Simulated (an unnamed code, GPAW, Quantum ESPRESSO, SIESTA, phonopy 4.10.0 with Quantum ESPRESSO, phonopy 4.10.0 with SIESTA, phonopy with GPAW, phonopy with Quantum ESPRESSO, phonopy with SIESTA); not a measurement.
# MgO (Periclase): modes at Γ in several programs

Aim: the zone-centre modes of MgO (Periclase) from the forces on displaced atoms, in more than one program.

Method: DFT PBE, scalar-relativistic, plane waves, PAW (first level), in the unnamed code.

**Measured values to reproduce.**

“Infrared Optical Properties of Ferropericlase (Mg1-xFexO): Experiment and Theory” (2007, arxiv:0704.2267) quotes from earlier work for MgO, rocksalt (bulk crystal): lattice constant a (cubic lattice constant) 4.212 Å [literature value, temperature not stated]; ε∞ (high-frequency dielectric constant) 2.95 ± 0.1 at 295 K; infrared mode (TO phonon at Gamma (T1u)) 396.5 cm⁻¹ at 295 K.

For MgO, rocksalt (bulk crystal), “Electronic structure of alkaline earth and post-transition metal oxides” (2009, arxiv:0908.1581) quotes earlier work: band gap (literature experimental gap) 7.83 eV [Literature value based on experiment; other listed experimental values range from 7.7 to …].

This is a report of a sequence of runs, with most program output left out.

The database entry behind the starting cell differs from later determinations by our own check (about 0.1 % long), so it need not match the best structure at ambient conditions.

**1. The structure**

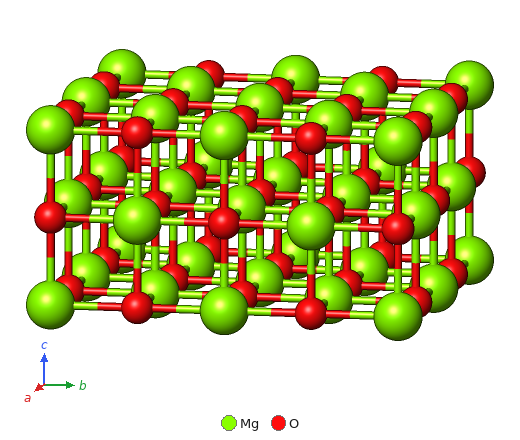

Start, viewed slightly off an axis; magnesium green, oxygen red. 2×2×1 cells are drawn. This picture shows the conventional cell, with its axes. Some periodic images of atoms are drawn too.

**2. A first look**

A cheap run with smearing and empty bands tells whether the crystal has a gap, which sets the smearing width and the k meshes later on.

input.yaml

```yaml
crystal:
  lattice:
    - [-2.1085, 0.0, 2.1085]
    - [0.0, 2.1085, 2.1085]
    - [-2.1085, 2.1085, 0.0]
  atoms:
    - { symbol: Mg, position: [0.0, 0.0, 0.0] }
    - { symbol: O, position: [0.5, 0.5, 0.5] }
kpoints:
  mp_grid: { grid: [8, 8, 8] }
hamiltonian:
  xc: pbe
scf:
  occupations: { method: gaussian, width: 0.1 }
output:
  forces: true
  stress: true
  eigenvalues: true
```

Run with:

```console
$ dft run input.yaml --threads 2 --pin off --max-ram 5120MiB --backend cpu --events-out ev --progress --plain --runs-dir out
```

The job ended after 0.33 s (2 threads of Intel Xeon Platinum 8488C (Sapphire Rapids), shared host; peak memory 0.3 GiB).

Worked out from the results:

| Property | Result |
| --- | --- |
| pressure | 4.091 GPa |
| gap on the k-mesh | 4.709 eV |
| volume per atom | 9.374 Å³ |

A gap of 4.7 eV opens on this mesh, so the crystal is taken as an insulator; the start stands at 4.1 GPa.

**3. Relaxing the cell and atoms**

Harmonic phonons need atoms free of forces, and the cell at zero pressure is wanted, so the reference level first brings cell and atoms to rest.

input.yaml, the sections that differ from step 2:

```yaml
scf:
  occupations: { method: gaussian, width: 0.02 }
output:
  forces: true
  stress: true
  eigenvalues: true
  write_density: true
  write_potential: true
  elf: true
  volumetric_format: npy
relax:
  adjacent_minimum: "off"
  f_tol: 0.005
  max_steps: 80
  cell: { stress_tol: 0.05 }
# crystal, kpoints, hamiltonian: as in step 2
```

The job ended after 2.8 s (2 threads; peak memory 0.33 GiB; 4.8 s of CPU time).

Relaxation path:

| step | energy less that of the first step (eV) | largest force component (eV/Å) | pressure (GPa) | volume (Å³) |
| --- | --- | --- | --- | --- |
| 1 | 0.0000 | 0.0000 | 4.09 | 18.75 |
| 2 | -0.0033 | 0.0000 | 2.24 | 18.95 |
| 3 | -0.0041 | 0.0000 | 0.07 | 19.21 |
| 4 | -0.0041 | 0.0000 | 0.00 | 19.22 |
| 5* | -0.0062 | 0.0000 | 0.21 | 19.22 |
| 6 | -0.0061 | 0.0000 | 0.01 | 19.24 |
| 7* | -0.0062 | 0.0000 | 0.01 | 19.24 |

Relaxation steps marked * repeat the geometry before them on a plane-wave basis chosen anew for their cell, so energy and pressure can jump there.

Forces are held to the 48 operations that the run works with; a distortion that breaks them can't arise in this run.

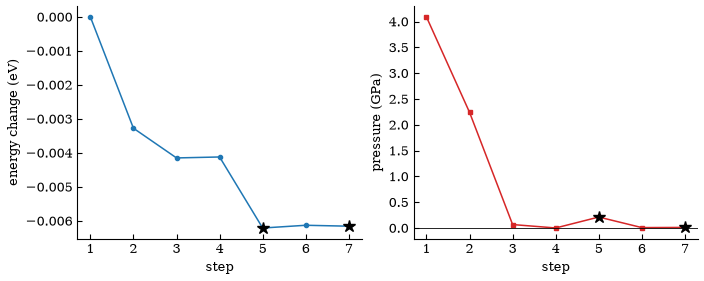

Energy and pressure along the relaxation. Stars mark steps on a basis chosen anew.

| conventional cell, symmetrised | before | after | change |
| --- | --- | --- | --- |
| a (Å) | 4.217 | 4.254 | +0.9 % |
| b (Å) | 4.217 | 4.254 | +0.9 % |
| c (Å) | 4.217 | 4.254 | +0.9 % |
| volume (Å³/atom) | 9.37 | 9.62 | +2.6 % |

Final coordinates:

```
Mg O
1.0
    -2.12686    0.00000    2.12686
     0.00000    2.12686    2.12686
    -2.12686    2.12686    0.00000
Mg O
1 1
Direct
  0.00000 0.00000 0.00000
  0.50000 0.50000 0.50000
```

Numbers from this step:

| Property | Result |
| --- | --- |
| pressure | 0.01169 GPa |
| gap on the k-mesh | 4.461 eV |
| volume per atom | 9.621 Å³ |

**4. Tight relaxation**

Linear response wants forces and stress near zero, so the relaxation is tightened. Mesh or smearing change with it, which can move the cell a little.

input.yaml

```yaml
crystal:
  lattice:
    - [-2.1268562727, 0.0, 2.1268562727]
    - [0.0, 2.1268562727, 2.1268562727]
    - [-2.1268562727, 2.1268562727, 0.0]
  atoms:
    - { symbol: Mg, position: [0.0, 0.0, 0.0] }
    - { symbol: O, position: [0.5, 0.5, 0.5] }
kpoints:
  mp_grid: { grid: [8, 8, 8] }
hamiltonian:
  xc: pbe
scf:
  occupations: { method: fixed }
output:
  forces: true
  stress: true
  eigenvalues: true
relax:
  adjacent_minimum: "off"
  f_tol: 0.001
  max_steps: 60
  cell: { stress_tol: 0.01 }
```

Run time: 1.1 s. Hardware: 2 threads; peak memory 0.33 GiB; 1.8 s of CPU time.

Little changed from the start: no atom moved by 0.005 Å and no cell edge by 0.1 %.

Worked out from the results:

```yaml
pressure: 0.007011 GPa
```

The pressure is down to 0.007 GPa, small enough for phonons.

**5. Linear response in the unnamed code**

Linear response needs no supercell and no finite shift, so it serves as the reference. The response to a field is asked too, for the Born charges and infrared strengths.

input.yaml, the sections that differ from step 4:

```yaml
crystal:
  lattice:
    - [-2.1268783864, 0.0, 2.1268783864]
    - [0.0, 2.1268783864, 2.1268783864]
    - [-2.1268783864, 2.1268783864, 0.0]
  atoms:
    - { symbol: Mg, position: [0.0, 0.0, 0.0] }
    - { symbol: O, position: [0.5, 0.5, 0.5] }
output:
  eigenvalues: true
phonons:
  method: dfpt
  dielectric: true
  rigid_motions: translations
# kpoints, hamiltonian, scf: as in step 4
# relax: removed
```

The job ended after 8.7 s (2 threads; peak memory 0.43 GiB).

Numbers from this step:

```
sum-rule residual before enforcement             : 1.86e-4 eV/Å²
miss of the charge sum rule                      : 6.10e-4 e
estimated error of the dielectric tensor         : 0.007199
estimated error of the Born charges              : 0.01087 e
highest optical zone-centre mode (no LO-TO term) : 364.7 cm⁻¹
lowest optical zone-centre mode                  : 364.7 cm⁻¹
mean high-frequency dielectric constant          : 3.241
largest Born charge in size (third of the trace) : 1.998 e
mean static dielectric constant                  : 11.20
highest mode moved by the LO-TO term             : 677.9 cm⁻¹
```

No LO-TO term; unit eigenvectors of the mass-weighted matrix. Modes at Γ, with each element's share of the kinetic energy:

| mode | frequency (cm⁻¹) | symmetry | Mg % | O % |
| --- | --- | --- | --- | --- |
| 1 | 0.0 | T1u | 60 | 40 |
| 2 | 0.0 | T1u | 60 | 40 |
| 3 | 0.0 | T1u | 60 | 40 |
| 4 | 364.7 | T1u | 40 | 60 |
| 5 | 364.7 | T1u | 40 | 60 |
| 6 | 364.7 | T1u | 40 | 60 |

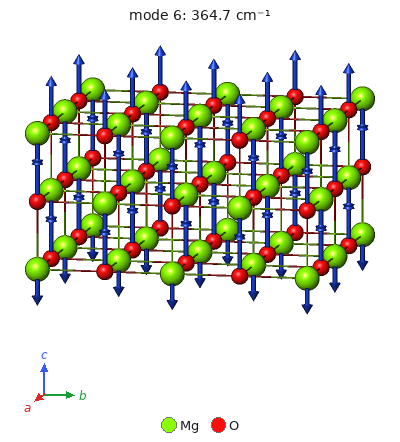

Displacement patterns of mode 6 at Γ; arrows are exaggerated. 2×2×1 conventional cells are drawn. Some periodic images of atoms are drawn too.

Transverse modes. Infrared lines, with heights relative to the strongest:

| position (cm⁻¹) | label | IR intensity ((D/Å)²/amu), degenerate modes summed, relative |
| --- | --- | --- |
| 365 | T1u | 100 |

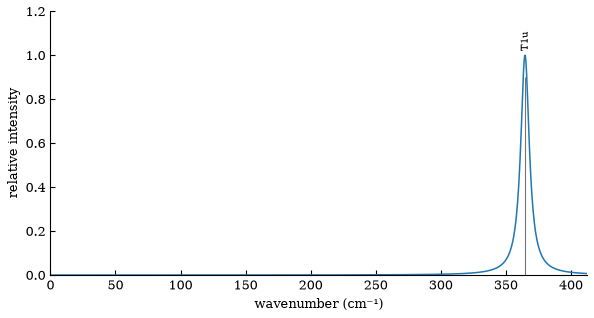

The infrared spectrum, broadened with Lorentzians of width 8 cm⁻¹; bars mark the lines.

The lowest optical mode at Γ lies at 365 cm⁻¹.

**6. Displaced cells, Quantum ESPRESSO PBE**

At the zone centre all cells move alike, so single atoms of the unit cell are moved, by 0.02 Å along the few directions that symmetry leaves unlike. Plane waves with GBRV ultrasoft potentials: the basis doesn't move with the atoms and converges with the cutoff.

This step: DFT PBE, plane waves, GBRV ultrasoft pseudopotentials (Quantum ESPRESSO 7.5).

forces.py

```python
import os
import numpy as np
from ase.io import read, write
from ase.calculators.espresso import Espresso, EspressoProfile
from glob import glob

def calculator(label):
    return Espresso(profile=EspressoProfile(command='mpirun -n 2 pw.x -nk 2', pseudo_dir=os.path.abspath('pseudo')), directory=label,
                    pseudopotentials={'Mg': 'Mg.upf', 'O': 'O.upf'}, kpts=(8, 8, 8),
                    input_data=dict(ecutwfc=45.0, ecutrho=270.0, occupations='smearing', smearing='gaussian', degauss=0.002, conv_thr=1e-10,
                                    mixing_beta=0.7, electron_maxstep=200, tprnfor=True, tstress=False))

forces = []
for name in sorted(glob('POSCAR-*')):
    atoms = read(name, format='vasp')
    atoms.calc = calculator(name.replace('POSCAR', 'disp'))
    forces.append(atoms.get_forces())
    print(name, 'energy', round(atoms.get_potential_energy(), 6), 'eV  largest force', round(float(abs(forces[-1]).max()), 5), 'eV/A', flush=True)
np.save('forces.npy', np.array(forces))
```

POSCAR

```
Mg O 
 1.0000000000000000
    -2.1268783863500240    0.0000000000000000    2.1268783863500240
     0.0000000000000000    2.1268783863500240    2.1268783863500240
    -2.1268783863500240    2.1268783863500240   -0.0000000000000000
 Mg  O  
   1   1
Direct
  0.0000000000000000 -0.0000000000000000  0.0000000000000000
  0.4999999999999999  0.4999999999999999  0.4999999999999999
```

displace.py

```python
import phonopy
from phonopy.interface.calculator import read_crystal_structure, write_supercells_with_displacements

cell, info = read_crystal_structure('POSCAR', interface_mode='vasp')
ph = phonopy.Phonopy(cell, supercell_matrix=[1, 1, 1], primitive_matrix='P')
ph.generate_displacements(distance=0.02)
write_supercells_with_displacements('vasp', ph.supercell, ph.supercells_with_displacements)
ph.save('phonopy_disp.yaml')
print(len(ph.supercells_with_displacements), 'displaced supercells of', len(ph.supercell), 'atoms')
```

Run with:

```console
$ python displace.py
$ python forces.py
```

The largest force component is 0.068 eV/Å.

**7. From forces to phonons, Quantum ESPRESSO PBE**

Forces over shifts give the constants, symmetry fills in the rest, and the drift of the forces is removed so that the acoustic modes vanish at Γ.

phonons.py

```python
import numpy as np
import phonopy

ph = phonopy.load('phonopy_disp.yaml', produce_fc=False, is_nac=False)
f = np.load('forces.npy')
ph.forces = f - f.mean(axis=1, keepdims=True)
ph.produce_force_constants()
ph.symmetrize_force_constants()
ph.run_qpoints([[0, 0, 0]])
print('THz', np.round(ph.qpoints.frequencies[0], 3))
ph.set_irreps([0, 0, 0], degeneracy_tolerance=0.05)
ph.show_irreps()
```

Run with:

```console
$ python phonons.py
```

Numbers from this step:

```
highest optical zone-centre mode (no LO-TO term) : 366.8 cm⁻¹
lowest optical zone-centre mode                  : 366.8 cm⁻¹
```

No LO-TO term; unit eigenvectors of the mass-weighted matrix. The modes at Γ (shares of kinetic energy by element, %):

| mode | frequency (cm⁻¹) | symmetry | Mg % | O % |
| --- | --- | --- | --- | --- |
| 1 | 0.0 | T1u | 60 | 40 |
| 2 | 0.0 | T1u | 60 | 40 |
| 3 | 0.0 | T1u | 60 | 40 |
| 4 | 366.8 | T1u | 40 | 60 |
| 5 | 366.8 | T1u | 40 | 60 |
| 6 | 366.8 | T1u | 40 | 60 |

The highest optical mode goes from 364.7 cm⁻¹ in the first level to 366.8 cm⁻¹ in the same cell.

**8. The two compared: unnamed-code PBE and Quantum ESPRESSO PBE GBRV ultrasoft 45**

Modes are matched by rank at each shared wavevector, so modes of unlike symmetry can be paired where their order differs.

Numbers from this step:

* root-mean-square difference: 2.03 cm⁻¹
* largest difference: 2.03 cm⁻¹

Mode numbers are those of the first run; the acoustic modes at Γ are left out. Frequencies side by side, by row:

| q (reciprocal lattice) | mode | unnamed-code PBE (cm⁻¹) | Quantum ESPRESSO PBE GBRV ultrasoft 45 (cm⁻¹) |
| --- | --- | --- | --- |
| 0 0 0 | 4 | 364.7 | 366.8 |
| 0 0 0 | 5 | 364.7 | 366.8 |
| 0 0 0 | 6 | 364.7 | 366.8 |

The largest difference on the solved modes is 2.0 cm⁻¹, 0.56 % of the first level's highest frequency.

**9. Forces on displaced atoms, SIESTA PBE TZP**

Strictly confined atomic orbitals (TZP) keep the basis small; forces then carry an error of the basis and a ripple from the real-space grid.

This step: DFT PBE, numerical atomic orbitals (TZP), PseudoDojo norm-conserving pseudopotentials converted to PSML (SIESTA 5.4.2).

forces.py

```python
import os
import numpy as np
from ase.io import read, write
from ase.units import Rydberg
from ase.calculators.siesta import Siesta
from ase.calculators.siesta.parameters import Species
from glob import glob

def calculator(label):
    return Siesta(label='siesta', directory=label, command='mpirun -n 2 siesta < PREFIX.fdf > PREFIX.out', xc='PBE', basis_set='TZP',
                  energy_shift=0.002 * Rydberg, mesh_cutoff=800 * Rydberg, spin='non-polarized', pseudo_path=os.path.abspath('pseudo'), symlink_pseudos=True,
                  species=[Species(symbol=e, basis_set='TZP', pseudopotential=e + '.psml') for e in ['Mg', 'O']],
                  fdf_arguments={'kgrid.MonkhorstPack': ['8 0 0 0.0', '0 8 0 0.0', '0 0 8 0.0'], 'SCF.DM.Tolerance': 1e-6, 'MaxSCFIterations': 200, 'SCF.MustConverge': True,
                                 'ElectronicTemperature': '0.01 eV', 'SCF.Mixer.Weight': 0.2, 'SCF.Mixer.History': 8, 'Diag.ParallelOverK': True,
                                 'Grid.CellSampling': ['0.5 0.5 0.0', '0.5 0.0 0.5', '0.0 0.5 0.5']})

forces = []
for name in sorted(glob('POSCAR-*')):
    atoms = read(name, format='vasp')
    atoms.calc = calculator(name.replace('POSCAR', 'disp'))
    forces.append(atoms.get_forces())
    print(name, 'energy', round(atoms.get_potential_energy(), 6), 'eV  largest force', round(float(abs(forces[-1]).max()), 5), 'eV/A', flush=True)
np.save('forces.npy', np.array(forces))
```

POSCAR is that of step 6.

displace.py is that of step 6.

Run with:

```console
$ python displace.py
$ python forces.py
```

Worked out from the results:

- net force left over, by displaced cell: 0.00177, 1.80e-4 eV/Å

The largest force component is 0.086 eV/Å.

**10. Force constants by phonopy, SIESTA PBE TZP**

phonons.py is that of step 7.

Run with:

```console
$ python phonons.py
```

Numbers from this step:

- highest optical zone-centre mode (no LO-TO term): 410.2 cm⁻¹
- lowest optical zone-centre mode: 410.2 cm⁻¹

No LO-TO term; unit eigenvectors of the mass-weighted matrix. Modes at Γ, with each element's share of the kinetic energy:

| mode | frequency (cm⁻¹) | symmetry | Mg % | O % |
| --- | --- | --- | --- | --- |
| 1 | 0.0 | T1u | 60 | 40 |
| 2 | 0.0 | T1u | 60 | 40 |
| 3 | 0.0 | T1u | 60 | 40 |
| 4 | 410.3 | T1u | 40 | 60 |
| 5 | 410.3 | T1u | 40 | 60 |
| 6 | 410.3 | T1u | 40 | 60 |

The highest optical mode goes from 365 cm⁻¹ in the first level to 410 cm⁻¹ in the same cell.

**11. Side by side: unnamed-code PBE and SIESTA PBE TZP**

Numbers from this step:

* root-mean-square difference: 45.6 cm⁻¹
* largest difference: 45.6 cm⁻¹

Optical modes, paired by symmetry label. Frequencies side by side, by row:

| q (reciprocal lattice) | mode | unnamed-code PBE (cm⁻¹) | SIESTA PBE TZP (cm⁻¹) |
| --- | --- | --- | --- |
| 0 0 0 | 4 | 364.7 | 410.3 |
| 0 0 0 | 5 | 364.7 | 410.3 |
| 0 0 0 | 6 | 364.7 | 410.3 |

The largest difference on the solved modes is 45.6 cm⁻¹, 13 % of the first level's highest frequency, on a mode that goes from 365 to 410 cm⁻¹. With one functional a miss of this size is no scatter between programs: it points to the atomic-orbital basis or the pseudopotentials of the second run.

(Continued in part 2 of 2.)

[Host names and launcher messages were left out of these logs when they were recorded.]

[Logs are printed without paths, hosts, clocks, repeated set-up lines and the standing remarks that a program may print on its own settings, such as how far it seeks lower states.]

[Hosts, paths, dates, database ids (printed as entryN), source tags and the programs' standing remarks are cut or masked in the printed files.]
